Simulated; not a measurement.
# Optical response of a layer of InGaSe2 (model structure), part 2 of 2

Aim: how much light one layer of InGaSe2 (model structure) absorbs, and at which energies. The cell was made here by substitution or stacking, whether or not such a phase is known.

DFT, PBE, plane-wave PAW, default files, scalar-relativistic, independent-particle optical response without local fields.

So far: Starting point; Relaxation.

### Step 3. Ground state and bands

First the ground state: is it a metal or has it a gap?

This step: DFT, PBE, plane-wave PAW, default files, scalar-relativistic, ground state.

File input.yaml:

```yaml
crystal:
  lattice:
    - [3.9426858293, 0.0, 0.0]
    - [1.9713429146, 3.4144660873, 0.0]
    - [0.0, 0.0, 33.642666337]
  atoms:
    - { symbol: In, position: [0.0, 0.0, 0.3460487238] }
    - { symbol: Se, position: [0.6666666667, 0.6666666667, 0.3860884109] }
    - { symbol: Se, position: [0.6666666667, 0.6666666667, 0.2338183889] }
    - { symbol: Ga, position: [0.0, 0.0, 0.2672606172] }
  periodic: [true, true, false]
kpoints:
  mp_grid: { grid: [8, 8, 1] }
  band_path:
    path:
      - [0.0, 0.0, 0.0]
      - [0.0, -0.5, 0.0]
      - [0.33333333, -0.33333333, 0.0]
      - [0.0, 0.0, 0.0]
    npoints: 20
scf:
  occupations: { method: fermi_dirac, width: 0.05 }
  n_extra_bands: 8
hamiltonian:
  xc: pbe
  pseudopotentials: { kind: paw }
output:
  forces: true
  stress: true
  populations: true
  write_bands: true
  write_density: true
  write_potential: true
  elf: true
  volumetric_format: npy
```

Started as:

```sh
$ dft run input.yaml --threads 4 --pin off --max-ram 8192MiB --backend cpu --events-out ev --progress --plain --runs-dir out
```

Numbers of over 12 decimals in the logs are rounded to 6 here.

What it wrote:

```text
[...]
Crystal: 4 atoms, lattice volume = 452.903 Å³
Basis set: ecut = 420 eV, 8981 PW (Γ), exchange–correlation on 54×54×450 points (8 copies of the dense FFT grid, shifted against one another)
Bands: 37, of which v1, the nominal top of the filled ones, is band 29 counted from 1 (28 counted from 0)
Symmetry: 6 space group operations
[...]
k-points: 10 of 64 (time reversal used)
[...]
SCF iter   1: F=—  HF=-20321.157188 eV  |F-HF|=—  |Δ(HF+E_count)|=         —  Δρ=1.20e-3  dr2=6.13e-2  ethr=1.77e-3  ⟨swp⟩=11.1  Hψ=2105  notcnv=0  defer=8
[...]
SCF iter   8: F=-20321.150412 eV  HF=-20321.150412 eV  |F-HF|=7.08e-8  |Δ(HF+E_count)|=   7.53e-7  Δρ=2.80e-6  dr2=4.37e-8  ethr=1.72e-10  ⟨swp⟩=24.5  Hψ=3719  notcnv=0
SCF 1 converged in 8 iterations: F = -20321.150412 eV  dr2 = 4.37e-8
  Residual-converged pass: ⟨swp⟩=1.1  Hψ=411  notcnv=0  max |occ|·‖R‖ = 6.5e-9 eV (tolerance 1.0e-8 eV)  dr2=4.37e-8  dr2_onsite=2.06e-8  max |Δocc| = 2.7e-20
[...]
NSCF: frozen V_eff on 61 k-points
WARN: The input density's exchange-correlation potential varies sharply where the density is thin. Do not read a vacuum level from v_tot or v_xc, or from such a field of the output density. On a cell that repeats whose density bears no net charge and no dipole along the vacuum's axis use v_es (v_loc + v_h of the components); under efield.dipole_correction with no amplitude use v_es + v_field, which holds any external [...]
SCF converged after 8 iterations
Free energy (F): -20321.150412 eV
[...]
Internal energy: -20321.150412 eV  (E = F + TS)
E sigma→0 (E₀):  -20321.150412 eV
Entropy (-TS):   -0.000000 eV (-0.000 meV/atom)
Fermi energy:    -5.147553 eV
[...]
--- Forces (eV/Å), atoms counted from 1 ---
  atom   1  In    -0.00000000    -0.00000000    -0.00174808
  atom   2  Se     0.00000000     0.00000000     0.00198374
  atom   3  Se     0.00000000     0.00000000     0.00074419
  atom   4  Ga    -0.00000000    -0.00000000    -0.00094391
  max |Σ_I F_I| component: 3.59e-5 eV/Å
--- 2D stress c σ (N/m, compression-positive) ---
        0.007288      -0.000000       0.000000
       -0.000000       0.007288       0.000000
        0.000000       0.000000       0.000000
  P = ½ c Tr σ = 0.0073 N/m
--- Band table (eV; the first three rows and the last of 10) ---
  k-point 0: bands = [... 25 lower, -6.7407, -6.1148, -6.1148, -5.9895, -4.5098, -3.0124, -1.2390, -1.2390, ... 4 higher]
  k-point 1: bands = [... 25 lower, -6.9400, -6.9277, -6.2970, -5.8998, -3.7600, -2.3919, -1.6959, -1.0004, ... 4 higher]
  k-point 2: bands = [... 25 lower, -7.7096, -7.3518, -6.6846, -6.0204, -3.5032, -2.7905, -1.1346, -0.8722, ... 4 higher]
  k-point 9: bands = [... 25 lower, -8.5891, -7.8801, -7.2375, -7.0706, -3.2233, -2.8828, -1.6169, -0.6135, ... 4 higher]
  the weakly bound empty levels are not read free of the cell's end (no_gap_told)
--- Löwdin populations: 4 sites ---
  site symbol       q [e]
     0     In     12.7013
     1     Se     16.1819
     2     Se     16.0556
     3     Ga     12.9411
  spilling = 0.002071 (of n_electrons = 58.000000)
```

Run time: 14 s. Hardware: 4 threads of Arm Neoverse V2, shared host; peak memory 1.1 GiB; 54 s of CPU time.

Numbers from this step:

| Property | Result |
| --- | --- |
| free energy | -20321.1504 eV |
| Fermi energy | -5.148 eV |
| gap by band count | 1.390 eV |
| electrons | 58 |
| symmetry operations | 6 |
| gap on the path | 1.385 eV |
| least direct gap on the path | 1.480 eV |

There is a gap, 1.38 eV on the path, so no carriers' term is needed.

Electronic bands along the path, in eV, zero at the Fermi level; v1 is the highest filled band, c1 the lowest empty one:

```tsv
point	v4	v3	v2	v1	c1	c2	c3	c4
Γ	-1.59	-0.97	-0.97	-0.84	0.64	2.13	3.91	3.91
M	-2.68	-2.35	-2.00	-1.82	1.22	1.74	3.36	3.92
K	-3.60	-2.62	-2.06	-2.02	1.85	2.32	3.54	4.50
Γ	-1.59	-0.97	-0.97	-0.84	0.64	2.13	3.91	3.91
```

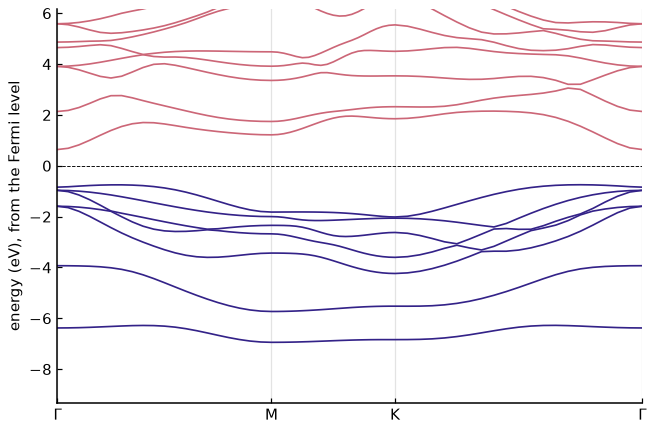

Electronic bands along the path; lines of filled and empty bands in two colours.

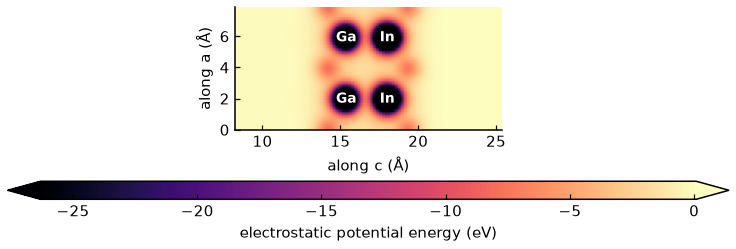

Electrostatic potential energy in the ca plane at fractional y = 0.000, with atoms of In and Ga within 0.2 Å of it. With pseudopotentials it is smooth inside the atoms' cores, unlike the true potential. The map starts off the cell's origin, so that atoms lie inside it. The far vacuum is left out of the map.

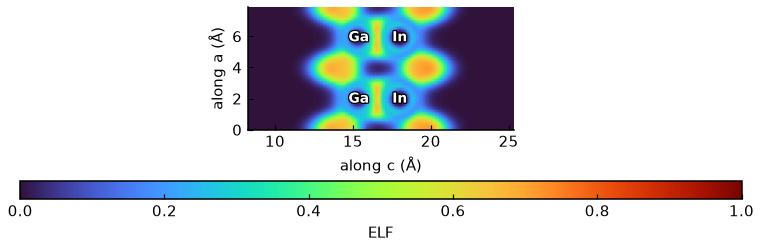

ELF in the ca plane at fractional y = 0.000, with atoms of In and Ga within 0.2 Å of it. It is the smooth field of the valence electrons, not physical close to the nuclei. The map starts off the cell's origin, so that atoms lie inside it. The far vacuum is left out of the map.

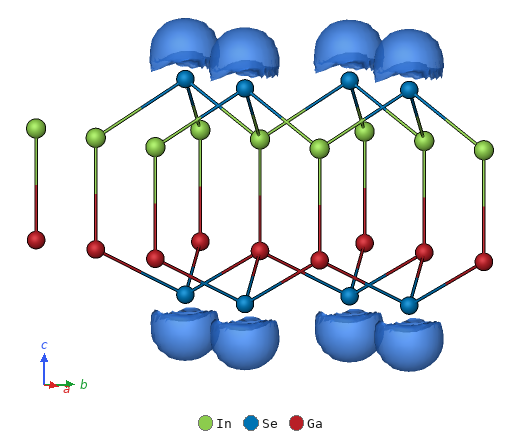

Surface of ELF = 0.81. 2×2×1 cells are drawn.

### Step 4. Spectrum

With the density converged, the vertical transitions are summed over the zone.

This step: DFT, PBE, plane-wave PAW, default files, scalar-relativistic, independent-particle optical response without local fields.

input.yaml, the sections that differ from step 3:

```yaml
kpoints:
  mp_grid: { grid: [8, 8, 1] }
scf:
  occupations: { method: fixed }
output:
  optics:
    e_range: [0, 10]
    de: 0.05
    sigma: 0.1
    nscf_kmesh: { grid: [15, 15, 1] }
    bands: { spectra_wanted_up_to: 10 }
# crystal, hamiltonian: as in step 3
```

What it wrote:

```text
[...]
Crystal: 4 atoms, lattice volume = 452.903 Å³
Basis set: ecut = 420 eV, 8981 PW (Γ)
Bands: 35, of which v1, the nominal top of the filled ones, is band 29 counted from 1 (28 counted from 0)
Symmetry: 6 space group operations
[...]
k-points: 10 of 64 (time reversal used)
[...]
SCF iter   1: F=—  HF=-20321.158902 eV  |F-HF|=—  |Δ(HF+E_count)|=         —  Δρ=1.14e-3  dr2=5.88e-2  ethr=1.77e-3  ⟨swp⟩=6.8  Hψ=1370  notcnv=0  defer=40
[...]
SCF iter  14: F=-20321.150477 eV  HF=-20321.150477 eV  |F-HF|=1.89e-10  |Δ(HF+E_count)|=  1.60e-10  Δρ=8.90e-9  dr2=1.29e-12  ethr=1.00e-12  ⟨swp⟩=19.7  Hψ=1751  notcnv=0
SCF 1 converged in 14 iterations: F = -20321.150477 eV  dr2 = 1.29e-12
[...]
output.optics: what the bands over the 67 summed would add to eps1, eps2 and the energy-loss function is held between a lower and an upper bound (8 Lanczos steps). eps1, eps2 and their loss function (loss_summed_bands) are given on every row as the summed bands alone make them. Along an axis, on a row where the two bounds hold the loss function to about 1 % of the greater of itself and 0.5 % of |1/eps|, its cell (loss_completed) is given, with the completed eps1 and eps2 that it is formed of (a cell that is left empty reads nan in the table and null in the record). The two bounds hold it so along every axis on all 201 rows up to 10.000 eV. [rest of the remark cut]
SCF converged after 14 iterations
Free energy (F): -20321.150477 eV
[...]
Internal energy: -20321.150477 eV  (E = F + TS)
E sigma→0 (E₀):  -20321.150477 eV
Fermi energy:    -5.899723 eV
[...]
--- Band table (eV; the first three rows and the last of 10) ---
  k-point 0: bands = [... 25 lower, -6.7406, -6.1146, -6.1146, -5.9894, -4.5097, -3.0123, -1.2389 (-1.2389°), -1.2389 (-1.2389°), ... 2 higher]
  k-point 1: bands = [... 25 lower, -6.9399, -6.9276, -6.2969, -5.8997, -3.7599, -2.3917, -1.6957 (-1.6957°), -1.0003 (-1.0003°), ... 2 higher]
  k-point 2: bands = [... 25 lower, -7.7094, -7.3517, -6.6844, -6.0203, -3.5032, -2.7903, -1.1345 (-1.1344°), -0.8720 (-0.8720°), ... 2 higher]
  k-point 9: bands = [... 25 lower, -8.5889, -7.8800, -7.2374, -7.0705, -3.2232, -2.8827, -1.6168, -0.6134, ... 2 higher]
  ° read free of the cell's end (the report's vacuum.weakly_bound_levels)
```

The job ended after 87 s (4 threads; peak memory 1.5 GiB; 5.6 min of CPU time).

Numbers from this step:

```
static polarisability along x                         : 5.142 Å
onset (0.5 % absorbance, or the direct gap if higher) : 1.640 eV
strongest absorbance peak                             : 3.913 eV
peak absorbance                                       : 33.45 %
least direct gap on the mesh                          : 1.480 eV
bands summed                                          : 67
spectra valid up to                                   : 15.11 eV
program's estimate of the k-sum error in Im epsilon   : 0.13 %
electrons in the f-sum                                : 19.35
```

Table of absorbance of the free sheet, E ∥ x or y by photon energy; read off at these points:

```tsv
photon energy (eV)	absorbance of the free sheet, E ∥ x or y (%)
1.00	0
1.50	0.0513
2.00	0.666
2.50	3.56
3.00	4.27
3.50	10.8
3.90	33.4
4.00	30.2
4.50	18.6
5.00	15.2
5.50	13.6
6.00	20.8
6.50	16.7
7.00	12.6
7.50	9.06
8.00	9.03
8.50	6.01
9.00	7.60
9.50	6.25
10.00	6.47
```

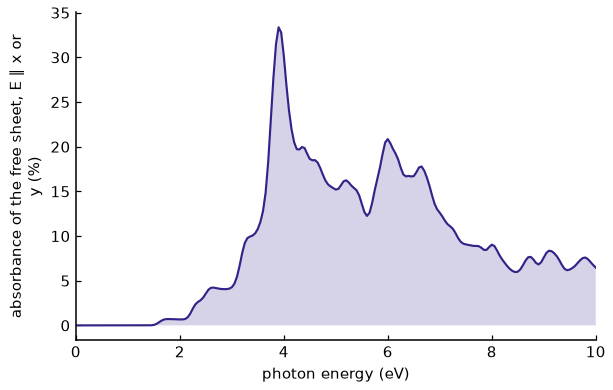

Absorbance of the free sheet, E ∥ x or y against photon energy.

The Im polarisability per area, E ∥ x or y has structure finer than the step of the table below, so its rows give means over 0.5 eV, whole bins alone (the curve runs from 0 to 10 eV). Peaks (eV: height): 3.90: 21.7, 6.00: 7.02.

The Im polarisability per area, E ∥ x or y by photon energy; means over each step:

```tsv
photon energy (eV)	Im polarisability per area, E ∥ x or y (Å)
1.0	0
1.5	0.202
2.0	0.652
2.5	2.21
3.0	2.89
3.5	6.58
4.0	15.7
4.5	8.25
5.0	5.95
5.5	4.75
6.0	6.20
6.5	5.04
7.0	3.40
7.5	2.18
8.0	1.81
8.5	1.31
9.0	1.45
9.5	1.21
```

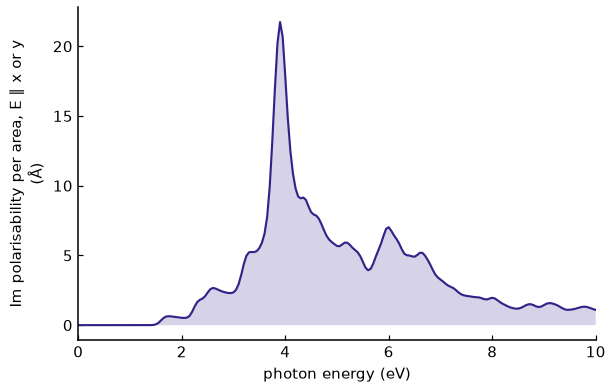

Im polarisability per area, E ∥ x or y against photon energy.

The Re polarisability per area, E ∥ x or y by photon energy:

```tsv
photon energy (eV)	Re polarisability per area, E ∥ x or y (Å)
0	5.14
1	5.51
2	6.82
3	8.75
4	-2.03
5	-1.22
6	-1.08
7	-3.43
8	-2.27
9	-1.45
10	-1.72
```

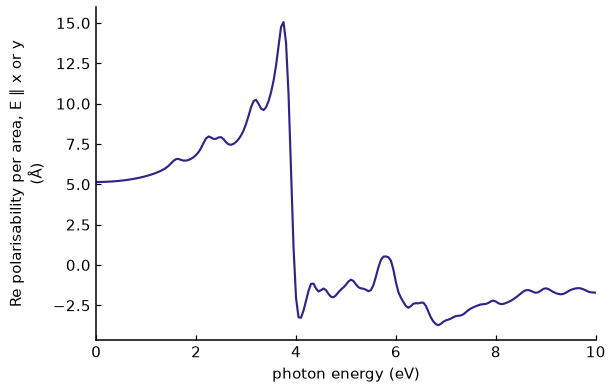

Re polarisability per area, E ∥ x or y against photon energy.

### Step 5. Static response with local fields

A static field by perturbation theory: the induced potential is included, and the Born charges come with it.

This step: DFT, PBE, plane-wave PAW, default files, scalar-relativistic, static field response by perturbation theory with local fields.

input.yaml: that of step 4 with these lines changed.

```diff
@@ -18,8 +18,2 @@
   pseudopotentials: { kind: paw }
-output:
-  optics:
-    e_range: [0, 10]
-    de: 0.05
-    sigma: 0.1
-    nscf_kmesh: { grid: [15, 15, 1] }
-    bands: { spectra_wanted_up_to: 10 }
+dielectric: {}
```

What it wrote:

```text
[...]
Crystal: 4 atoms, lattice volume = 452.903 Å³
Basis set: ecut = 420 eV, 8981 PW (Γ), exchange–correlation on 54×54×450 points (8 copies of the dense FFT grid, shifted against one another)
Bands: 35, of which v1, the nominal top of the filled ones, is band 29 counted from 1 (28 counted from 0)
Symmetry: 6 space group operations
k-points: 21 of 64 (irreducible under 2 space group operations, time reversal used)
[...]
SCF iter   1: F=—  HF=-20321.158759 eV  |F-HF|=—  |Δ(HF+E_count)|=         —  Δρ=1.14e-3  dr2=5.93e-2  ethr=1.77e-3  ⟨swp⟩=6.9  Hψ=2921  notcnv=0  defer=84
[...]
SCF iter  13: F=-20321.150412 eV  HF=-20321.150412 eV  |F-HF|=2.07e-10  |Δ(HF+E_count)|=  3.09e-10  Δρ=2.62e-8  dr2=9.19e-12  ethr=1.00e-12  ⟨swp⟩=2.4  Hψ=1519  notcnv=0
SCF 1 converged in 13 iterations: F = -20321.150412 eV  dr2 = 9.19e-12
[...]
DFPT response loops at Γ: preconditioner auto → none (the input reference at scf.mixing.eps_inf says where Resta's filter doesn't serve); β = 0.50; Broyden in place of MSR1
── the response to a field inside a basis, on 10×10×1 k-points: an SCF that follows is theirs, and a resumed run solves both again ──
Bands: 30, of which v1, the nominal top of the filled ones, is band 29 counted from 1 (28 counted from 0)
k-points: 30 of 100 (irreducible under 2 space group operations, time reversal used)
[...]
Eigensolver: Dense (30 Hₖ)
SCF iter   1: F=—  HF=-20321.125148 eV  |F-HF|=—  |Δ(HF+E_count)|=         —  Δρ=8.58e-5  dr2=1.60e-5  ethr=1.00e-1
[...]
SCF iter   5: F=-20321.125158 eV  HF=-20321.125158 eV  |F-HF|=8.13e-9  |Δ(HF+E_count)|=   7.67e-8  Δρ=2.33e-6  dr2=2.90e-8  ethr=1.66e-9
SCF 1 converged in 5 iterations: F = -20321.125158 eV  dr2 = 2.90e-8
[...]
SCF converged after 13 iterations
Free energy (F): -20321.150412 eV
[...]
Internal energy: -20321.150412 eV  (E = F + TS)
E sigma→0 (E₀):  -20321.150412 eV
Fermi energy:    -5.899800 eV
[...]
--- Band table (eV; the first three rows and the last of 21) ---
  k-point 0: bands = [... 25 lower, -6.7407, -6.1147, -6.1147, -5.9895, -4.5098, -3.0124, -1.2390 (-1.2390°), -1.2390 (-1.2390°), ... 2 higher]
  k-point 1: bands = [... 25 lower, -6.9400, -6.9276, -6.2969, -5.8998, -3.7600, -2.3918, -1.6959 (-1.6959°), -1.0004 (-1.0004°), ... 2 higher]
  k-point 2: bands = [... 25 lower, -7.7095, -7.3518, -6.6845, -6.0204, -3.5032, -2.7904, -1.1346 (-1.1346°), -0.8722 (-0.8722°), ... 2 higher]
  k-point 20: bands = [... 25 lower, -8.2742, -8.2177, -7.3687, -6.6671, -3.0491, -2.7471, -1.7298, -0.4907, ... 2 higher]
  ° read free of the cell's end (the report's vacuum.weakly_bound_levels)
--- Dielectric response (ions clamped): 3 representative field directions + reference, inside a basis on a mesh of 100 k-points (Σ response iterations 21) ---
  ε∞ (high-frequency dielectric tensor):
        2.765640    -0.000000     0.000000
       -0.000000     2.765640    -0.000000
        0.000000    -0.000000     1.210113
  α∞ (the layer's polarisability for a field applied outside it; Å, Gaussian; ε∞ is over the cell's 33.643 Å):
        4.726968    -0.000000     0.000000
       -0.000000     4.726968    -0.000000
        0.000000    -0.000000     0.562514
  Born effective charges Z* (e; rows j = field, columns β = displacement):
    site 0:
         2.39609   -0.00000    0.00000
        -0.00000    2.39609   -0.00000
         0.00000   -0.00000    0.16641
    site 1:
        -2.33228    0.00000   -0.00000
         0.00000   -2.33228    0.00000
        -0.00000    0.00000   -0.16551
    site 2:
        -2.42178    0.00000   -0.00000
         0.00000   -2.42178    0.00000
        -0.00000    0.00000   -0.14601
    site 3:
         2.35797   -0.00000    0.00000
        -0.00000    2.35797   -0.00000
         0.00000   -0.00000    0.14510
  Z* charge neutrality: 9.144e-3 e pre-enforcement
  solved inside a basis spanned on kpoints, on 10×10×1 k-points, its susceptibility summed on 12×12×1: ε∞ is read to err by 1.3e-2, Z* by 2.1e-2 e (field_mesh: kpoints solves on kpoints); Z* is corrected for what the basis lacks
```

Elapsed: 94 s, on 4 threads; peak memory 2.2 GiB.

Numbers from this step:

```
static polarisability along x : 4.727 Å
```

Polarisability per area with local fields (Å):

```
4.73 0.00 0.00
0.00 4.73 0.00
0.00 0.00 0.56
```

Diagonal elements. Born, by row:

```tsv
atom	Z*xx (e)	Z*yy (e)	Z*zz (e)
In1	2.396	2.396	0.166
Se2	-2.332	-2.332	-0.166
Se3	-2.422	-2.422	-0.146
Ga4	2.358	2.358	0.145
```

The principal values of the polarisability per area with local fields are 0.56, 4.73 and 4.73 Å.

### Step 6. Summary of results

| Item | Value |
| --- | --- |
| gap on the path | 1.38 eV |
| least direct gap on the path | 1.48 eV |
| static polarisability along x | 5.14 Å |
| onset (0.5 % absorbance, or the direct gap if higher) | 1.64 eV |
| strongest absorbance peak | 3.91 eV |
| peak absorbance | 33.5 % |
| static polarisability along x (static response with local fields) | 4.73 Å |

In words: At this level (PBE, independent particles) the InGaSe2 sheet has a static in-plane polarisability of 5.14 Å (4.73 Å with local fields) and absorbs 1.9 % of green light at normal incidence. The gap is indirect (1.38 eV), so absorption without phonons can begin only at the direct gap of 1.48 eV. In the base run the highest peak of the absorbance is 33.5 % of normally incident light, at 3.91 eV (E ∥ x, up to 10 eV). With local fields and the functional's kernel the static response is 4.73 against 5.14 for independent particles (-8 %). In the base spectrum excitons and phonon-assisted transitions are missing, and so are local fields; PBE gaps are as a rule too small, which pulls the onset down and the polarisability up. In the base run ε includes the program's bounded estimate of what the bands above those summed add. Spin-orbit coupling is left out although heavy atoms are present. In the base run the cell is 33.6 Å high, and the in-plane polarisability is (ε − 1) times that height over 4π; a run in another cell uses its own height. Besides steps told in other documents, this task had 1 step that ran out of time; those not told in a step above aren't shown.

[Logs are printed without paths, hosts, clocks, repeated set-up lines and the standing remarks that a program may print on its own settings, such as how far it seeks lower states.]

[Hosts, paths, dates, database ids (printed as entryN), source tags and the programs' standing remarks are cut or masked in the printed files.]
